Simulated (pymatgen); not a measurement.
# Simulated X-ray powder pattern of EuAl₂Ga₂

EuAl₂Ga₂ is tetragonal, space group I4/mmm (No. 139). The X-ray powder pattern was calculated from the crystal structure from 10° to 85° for Co Kα radiation (1.7903 Å) (kinematic theory, neutral, spherical atoms, B factors of 0.9 to 1.1 Å²). Lines under 0.5 % of the strongest are left out.

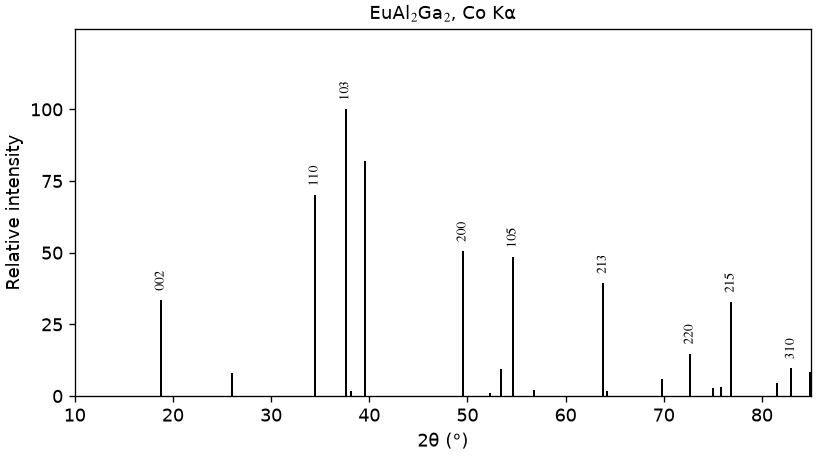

**Where would the line at 39.55° stand with Cu Kα radiation (1.54184 Å)?** The spacing stays at 2.646 Å, so sin θ = 1.54184 / (2 × 2.646) = 0.2914 and 2θ = 33.9°.

**How many lines reach a fifth of the strongest?** Eight: at 18.8°, 34.5°, 37.6°, 39.6°, 49.5°, 54.6°, 63.8° and 76.8°.

**(110) stands at 34.47° and (002) at 18.80°. What are a and c of this tetragonal cell?** (110) gives a = d√(h² + k²) = 3.021 × 1.414 = 4.27 Å; (002) gives c = 2d = 2 × 5.481 = 10.96 Å.

**Which spacing of lattice planes gives the strongest line?** d = λ / (2 sin θ) = 1.7903 / (2 × sin 18.805°) = 2.777 Å; the planes are (103).

Run time: 1.3 s on 1 thread of Arm Neoverse V2, shared host (pymatgen, X-ray powder pattern, EuAl2Ga2).
